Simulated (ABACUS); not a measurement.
ZnSe: band-structure run

The run: band-structure run of ZnSe (2 atoms in the cell). Method and program: Kohn-Sham DFT of a periodic cell, PBE, unnamed-code NC PBE, no spin polarisation (ABACUS 3.10.1).

The structure derives from an entry of the Crystallography Open Database. It belongs to a series of runs on one base structure; here: bands on the converged density.

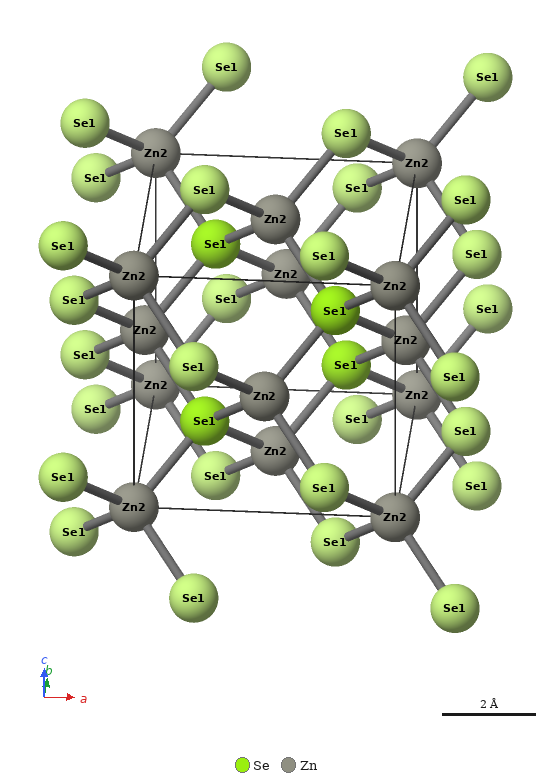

*The structure (ball-and-stick view of the cell 4 times as large as that of the calculation, set on its symmetry axes, seen at an oblique angle; neighbours outside the cell are drawn fainter; atoms are numbered from 1 in the order of the input).*

Input file
```
INPUT_PARAMETERS
suffix              ZnSe
calculation         nscf
basis_type          lcao
pseudo_dir          ./
orbital_dir         ./
symmetry            -1
dft_functional      pbe
ecutwfc             100.0
pseudo_rcut         10
nspin               1
nbands              19
ks_solver           genelpa
smearing_method     fd
smearing_sigma      0.00367493
scf_thr             1e-07
scf_nmax            100
mixing_type         broyden
mixing_beta         0.7
init_chg            file
out_band            1
```

File STRU
```
ATOMIC_SPECIES
Se 78.9710 Se.upf
Zn 65.3800 Zn.upf

NUMERICAL_ORBITAL
Se_confined-atom_7au_1s1p1d.orb
Zn_confined-atom_7au_2s1p1d.orb

LATTICE_CONSTANT
1.8897261246

LATTICE_VECTORS
0.0000000000 2.8338000000 2.8338000000
2.8338000000 0.0000000000 2.8338000000
2.8338000000 2.8338000000 0.0000000000

ATOMIC_POSITIONS
Cartesian

Se
0.0
1
4.2507000000 4.2507000000 4.2507000000 1 1 1

Zn
0.0
1
0.0000000000 0.0000000000 0.0000000000 1 1 1
```

File KPT
```
K_POINTS
12
Line
0.00000000 0.00000000 0.00000000 10 // G
0.50000000 0.00000000 0.50000000 10 // X
0.50000000 0.25000000 0.75000000 10 // W
0.37500000 0.37500000 0.75000000 10 // K
0.00000000 0.00000000 0.00000000 10 // G
0.50000000 0.50000000 0.50000000 10 // L
0.62500000 0.25000000 0.62500000 10 // U
0.50000000 0.25000000 0.75000000 10 // W
0.50000000 0.50000000 0.50000000 10 // L
0.37500000 0.37500000 0.75000000 1 // K
0.62500000 0.25000000 0.62500000 10 // U
0.50000000 0.00000000 0.50000000 1 // X
```

Machine: 4 threads of AMD EPYC (Zen 4), 16 GiB of memory available, shared host.

Launch command:
```bash
OMP_NUM_THREADS=1 mpirun -np 4 abacus > log
```

The program's output
```
ABACUS v3.10.1

               Atomic-orbital Based Ab-initio Computation at UStc

 ------------------------------------------------------------------------------------

 READING GENERAL INFORMATION
                           global_out_dir = OUT.ZnSe/
                           global_in_card = INPUT
                               pseudo_dir = ./
                              orbital_dir = ./
                                    DSIZE = 4
                                    GSIZE = 1

 READING UNITCELL INFORMATION
                                    ntype = 2
                  lattice constant (Bohr) = 1.88973
              lattice constant (Angstrom) = 1

 READING ATOM TYPE 1
                               atom label = Se
                      L=0, number of zeta = 1
                      L=1, number of zeta = 1
                      L=2, number of zeta = 1
             number of atom for this type = 1

 READING ATOM TYPE 2
                               atom label = Zn
                      L=0, number of zeta = 2
                      L=1, number of zeta = 1
                      L=2, number of zeta = 1
             number of atom for this type = 1

                        TOTAL ATOM NUMBER = 2
CARTESIAN COORDINATES ( UNIT =       1.889726124600 Bohr ).
    atom                   x                   y                   z     mag                  vx                  vy                  vz
tauc_Se1            4.2507000000        4.2507000000        4.2507000000  0.0000        0.0000000000        0.0000000000        0.0000000000
tauc_Zn1            0.0000000000        0.0000000000        0.0000000000  0.0000        0.0000000000        0.0000000000        0.0000000000

                          Volume (Bohr^3) = 307.138
                             Volume (A^3) = 45.5132

 Lattice vectors: (Cartesian coordinate: in unit of a_0)
                   +0             +2.8338             +2.8338
              +2.8338                  +0             +2.8338
              +2.8338             +2.8338                  +0
 Reciprocal vectors: (Cartesian coordinate: in unit of 2 pi/a_0)
            -0.176442           +0.176442           +0.176442
            +0.176442           -0.176442           +0.176442
            +0.176442           +0.176442           -0.176442
 The esolver type has been set to : ksdft_lcao

                PAO radial cut off (Bohr) = 10

 Read in pseudopotential file is Se.upf
                     pseudopotential type = NC
          exchange-correlation functional = PBE
                 nonlocal core correction = 1
                        valence electrons = 16
                                     lmax = 2
                           number of zeta = 3
                     number of projectors = 6
                           L of projector = 0
                           L of projector = 0
                           L of projector = 1
                           L of projector = 1
                           L of projector = 2
                           L of projector = 2
                PAO radial cut off (Bohr) = 10

 Read in pseudopotential file is Zn.upf
                     pseudopotential type = NC
          exchange-correlation functional = PBE
                 nonlocal core correction = 1
                        valence electrons = 20
                                     lmax = 3
                           number of zeta = 4
                     number of projectors = 7
                           L of projector = 0
                           L of projector = 0
                           L of projector = 1
                           L of projector = 1
                           L of projector = 2
                           L of projector = 2
                           L of projector = 3
     initial pseudo atomic orbital number = 19

 SETUP THE ELECTRONS NUMBER
            electron number of element Se = 16
      total electron number of element Se = 16
            electron number of element Zn = 20
      total electron number of element Zn = 20
            AUTOSET number of electrons:  = 36
                           occupied bands = 18
                                   NLOCAL = 19
                                   NBANDS = 19
                                   NBANDS = 19
                                   NLOCAL = 19

%%%%%%%%%%%%%%%%%%%%%%%%%%%%%%%%%%%%%%%%%%%%%%%%%%%%%%%%%%%%%%%%%%%%%%%%%%%%%%%%%%%%%%%%%%%%%%%%%%%%%%%%%%
 Warning: the number of valence electrons in pseudopotential > 6 for Se: [Ar] 3d10 4s2 4p4
 Warning: the number of valence electrons in pseudopotential > 12 for Zn: [Ar] 3d10 4s2
 Pseudopotentials with additional electrons can yield (more) accurate outcomes, but may be less efficient.
 If you're confident that your chosen pseudopotential is appropriate, you can safely ignore this warning.
%%%%%%%%%%%%%%%%%%%%%%%%%%%%%%%%%%%%%%%%%%%%%%%%%%%%%%%%%%%%%%%%%%%%%%%%%%%%%%%%%%%%%%%%%%%%%%%%%%%%%%%%%%

 SETUP THE PLANE WAVE BASIS
 energy cutoff for charge/potential (unit:Ry) = 400
            fft grid for charge/potential = [ 50, 50, 50 ]
                        fft grid division = [ 5, 5, 5 ]
        big fft grid for charge/potential = [ 10, 10, 10 ]
                                     nbxx = 300
                                     nrxx = 37500

 SETUP PLANE WAVES FOR CHARGE/POTENTIAL
                    number of plane waves = 41391
                         number of sticks = 1573

 PARALLEL PW FOR CHARGE/POTENTIAL
     PROC   COLUMNS(POT)             PW
        1            393          10348
        2            393          10347
        3            393          10348
        4            394          10348
 --------------- sum -------------------
        4           1573          41391
                            number of |g| = 389
                                  max |g| = 36.1127
                                  min |g| = 0

----------- Double Check Mixing Parameters Begin ------------
mixing_type: broyden
mixing_beta: 0.7
mixing_gg0: 1
mixing_gg0_min: 0.1
mixing_ndim: 8
----------- Double Check Mixing Parameters End ------------

 SETUP K-POINTS
                                    nspin = 1
                                   nkstot = 102
K-POINTS DIRECT COORDINATES
 KPOINTS    DIRECT_X    DIRECT_Y    DIRECT_Z  WEIGHT
       1  0.00000000  0.00000000  0.00000000  1.0000
       2  0.05000000  0.00000000  0.05000000  1.0000
       3  0.10000000  0.00000000  0.10000000  1.0000
       4  0.15000000  0.00000000  0.15000000  1.0000
       5  0.20000000  0.00000000  0.20000000  1.0000
       6  0.25000000  0.00000000  0.25000000  1.0000
       7  0.30000000  0.00000000  0.30000000  1.0000
       8  0.35000000  0.00000000  0.35000000  1.0000
       9  0.40000000  0.00000000  0.40000000  1.0000
      10  0.45000000  0.00000000  0.45000000  1.0000
      11  0.50000000  0.00000000  0.50000000  1.0000
      12  0.50000000  0.02500000  0.52500000  1.0000
      13  0.50000000  0.05000000  0.55000000  1.0000
      14  0.50000000  0.07500000  0.57500000  1.0000
      15  0.50000000  0.10000000  0.60000000  1.0000
      16  0.50000000  0.12500000  0.62500000  1.0000
      17  0.50000000  0.15000000  0.65000000  1.0000
      18  0.50000000  0.17500000  0.67500000  1.0000
      19  0.50000000  0.20000000  0.70000000  1.0000
      20  0.50000000  0.22500000  0.72500000  1.0000
      21  0.50000000  0.25000000  0.75000000  1.0000
      22  0.48750000  0.26250000  0.75000000  1.0000
      23  0.47500000  0.27500000  0.75000000  1.0000
      24  0.46250000  0.28750000  0.75000000  1.0000
      25  0.45000000  0.30000000  0.75000000  1.0000
      26  0.43750000  0.31250000  0.75000000  1.0000
      27  0.42500000  0.32500000  0.75000000  1.0000
      28  0.41250000  0.33750000  0.75000000  1.0000
      29  0.40000000  0.35000000  0.75000000  1.0000
      30  0.38750000  0.36250000  0.75000000  1.0000
[... 72 further k points ...]

           k-point number in this process = 102
       minimum distributed K point number = 102

[... K-POINTS CARTESIAN COORDINATES: 102 rows ...]

[... K-POINTS DIRECT COORDINATES: 102 rows ...]

 SETUP PLANE WAVES FOR WAVE FUNCTIONS
     energy cutoff for wavefunc (unit:Ry) = 100
              fft grid for wave functions = [ 50, 50, 50 ]
                    number of plane waves = 6231
                         number of sticks = 439

 PARALLEL PW FOR WAVE FUNCTIONS
     PROC   COLUMNS(POT)             PW
        1            110           1558
        2            110           1558
        3            109           1557
        4            110           1558
 --------------- sum -------------------
        4            439           6231

 SET NONLOCAL PSEUDOPOTENTIAL PROJECTORS
 SET NONLOCAL PSEUDOPOTENTIAL PROJECTORS
 max number of nonlocal projetors among all species is 7

 -------------------------------------------
 NONSELF-CONSISTENT
 -------------------------------------------

 SETUP SEARCHING RADIUS FOR PROGRAM TO SEARCH ADJACENT ATOMS
                  longest orb rcut (Bohr) = 7
   longest nonlocal projector rcut (Bohr) = 1.94
                     search radius (Bohr) = 17.9
              searching radius is (Bohr)) = 17.9
         searching radius unit is (Bohr)) = 1.89
                         PeriodicBoundary = 1
                        Radius(unit:lat0) = 9.46
                                   glayer = [ 4, 4, 4 ]
                             glayer_minus = [ 3, 3, 3 ]

Find the coordinate range of the input atom(unit:lat0).
                                  min_tau = [ -17, -17, -17 ]
                                  max_tau = [ 21.3, 21.3, 21.3 ]
                                BoxNumber = [ 7, 7, 7 ]

 SETUP EXTENDED REAL SPACE GRID FOR GRID INTEGRATION
                          real space grid = [ 50, 50, 50 ]
                 big cell numbers in grid = [ 10, 10, 10 ]
             meshcell numbers in big cell = [ 5, 5, 5 ]
                        extended fft grid = [ 12, 12, 12 ]
                dimension of extened grid = [ 35, 35, 35 ]
                            UnitCellTotal = 125
              Atom number in sub-FFT-grid = 2
    Local orbitals number in sub-FFT-grid = 19
                                ParaV.nnr = 7350
                                 init_chg = file
 try to read charge from file
 Read in the charge density: OUT.ZnSe//ZnSe-CHARGE-DENSITY.restart

 LCAO ALGORITHM --------------- ION=   1  ELEC=   1--------------------------------
[... levels at 102 k points of this process ...]

 Density error is 0.00000000000
----------------------------------------------------------
     Energy           Rydberg                 eV
----------------------------------------------------------
 E_KohnSham     -660.3820880086      -8984.9592540550
 E_KS(sigma->0) -660.3820873616      -8984.9592452518
 E_Harris       -660.3820880086      -8984.9592540550
 E_band         -71.2359989926       -969.2154890210
 E_one_elec     -489.7207209912      -6662.9922341485
 E_Hartree      251.8004772868       3425.9212502200
 E_xc           -93.7187133208       -1275.1085103918
 E_Ewald        -328.7431296894      -4472.7797421283
 E_entropy(-TS) -0.0000012940        -0.0000176064
 E_descf        0.0000000000         0.0000000000
 E_exx          0.0000000000         0.0000000000
 E_Fermi        0.7483223396         10.1814477599
----------------------------------------------------------

 charge density convergence is achieved
 final etot is -8984.9592541 eV
 EFERMI = 10.181447760 eV

 STATE ENERGY(eV) AND OCCUPATIONS    NSPIN == 1
 1/102 kpoint (Cartesian) = 0.0000 0.0000 0.0000 (1274 pws)
       1       -117.774      0.0196078
       2       -71.9269      0.0196078
       3       -71.9269      0.0196078
       4       -71.9269      0.0196078
       5       -35.1686      0.0196078
       6       -35.1686      0.0196078
       7       -35.1686      0.0196078
       8       -35.1541      0.0196078
       9       -35.1541      0.0196078
      10       -3.63753      0.0196078
      11        1.03901      0.0196078
      12        1.03901      0.0196078
      13        1.03901      0.0196078
      14        1.28727      0.0196078
      15        1.28727      0.0196078
      16        9.71658      0.0196060
      17        9.71658      0.0196060
      18        9.71658      0.0196060
      19        10.5651    9.10873e-06

 2/102 kpoint (Cartesian) = 0.0000 0.017644 0.0000 (1281 pws)
       1       -117.774      0.0196078
       2       -71.9269      0.0196078
       3       -71.9269      0.0196078
       4       -71.9269      0.0196078
       5       -35.1686      0.0196078
       6       -35.1686      0.0196078
       7       -35.1686      0.0196078
       8       -35.1541      0.0196078
       9       -35.1541      0.0196078
      10       -3.60961      0.0196078
      11        1.03937      0.0196078
      12        1.04290      0.0196078
      13        1.04290      0.0196078
      14        1.28583      0.0196078
      15        1.28813      0.0196078
      16        9.18436      0.0196078
      17        9.66214      0.0196072
      18        9.66214      0.0196072
      19        11.1048    1.87081e-10

 3/102 kpoint (Cartesian) = 0.0000 0.035288 0.0000 (1283 pws)
       1       -117.774      0.0196078
       2       -71.9269      0.0196078
       3       -71.9269      0.0196078
       4       -71.9269      0.0196078
       5       -35.1686      0.0196078
       6       -35.1686      0.0196078
       7       -35.1686      0.0196078
       8       -35.1541      0.0196078
       9       -35.1540      0.0196078
      10       -3.52706      0.0196078
      11        1.04126      0.0196078
      12        1.05434      0.0196078
      13        1.05434      0.0196078
      14        1.28191      0.0196078
      15        1.29064      0.0196078
      16        8.39991      0.0196078
      17        9.50601      0.0196078
      18        9.50601      0.0196078
      19        11.8996    2.33796e-17

 4/102 kpoint (Cartesian) = 0.0000 0.052932 0.0000 (1290 pws)
       1       -117.774      0.0196078
       2       -71.9269      0.0196078
       3       -71.9269      0.0196078
       4       -71.9269      0.0196078
       5       -35.1687      0.0196078
       6       -35.1685      0.0196078
       7       -35.1685      0.0196078
       8       -35.1541      0.0196078
       9       -35.1540      0.0196078
      10       -3.39370      0.0196078
      11        1.04691      0.0196078
      12        1.07272      0.0196078
      13        1.07272      0.0196078
      14        1.27696      0.0196078
      15        1.29454      0.0196078
      16        7.62131      0.0196078
      17        9.26816      0.0196078
      18        9.26816      0.0196078
      19        12.6583    6.00817e-24

 5/102 kpoint (Cartesian) = 0.0000 0.070577 0.0000 (1298 pws)
       1       -117.774      0.0196078
       2       -71.9270      0.0196078
       3       -71.9269      0.0196078
       4       -71.9269      0.0196078
       5       -35.1688      0.0196078
       6       -35.1685      0.0196078
       7       -35.1685      0.0196078
       8       -35.1541      0.0196078
       9       -35.1540      0.0196078
      10       -3.21652      0.0196078
      11        1.05908      0.0196078
      12        1.09689      0.0196078
      13        1.09689      0.0196078
      14        1.27430      0.0196078
      15        1.29946      0.0196078
      16        6.87435      0.0196078
      17        8.97712      0.0196078
      18        8.97712      0.0196078
      19        13.3109    1.28881e-29

 6/102 kpoint (Cartesian) = 0.0000 0.088221 0.0000 (1303 pws)
       1       -117.774      0.0196078
       2       -71.9270      0.0196078
       3       -71.9269      0.0196078
       4       -71.9269      0.0196078
       5       -35.1689      0.0196078
       6       -35.1685      0.0196078
       7       -35.1685      0.0196078
       8       -35.1541      0.0196078
       9       -35.1539      0.0196078
      10       -3.00671      0.0196078
      11        1.07864      0.0196078
      12        1.12508      0.0196078
      13        1.12508      0.0196078
      14        1.28149      0.0196078
      15        1.30492      0.0196078
      16        6.16579      0.0196078
      17        8.66492      0.0196078
      18        8.66492      0.0196078
      19        13.8116    5.77667e-34

[... levels at 96 further k points ...]

 --------------------------------------------
 !FINAL_ETOT_IS -8984.959254055004 eV
 --------------------------------------------

 Output bands in file: OUT.ZnSe/BANDS_1.dat
```

Summary

```csv
quantity,value
outcome,converged
space group (tolerance 0.01 Å),F-43m (216)
electrons treated,36
Fermi energy of the self-consistent step,10.176 eV
gap on the band path,0.85 eV
wall time,0.53 s (CPU time 1.9 s)
peak memory,0.36 GiB
```

Remarks

Settings chosen away from the usual ones: bands on the converged density. The settings depart from the standard set-up of this series, which can bear on the numbers. Points of doubt noted for this run: home made orbitals.
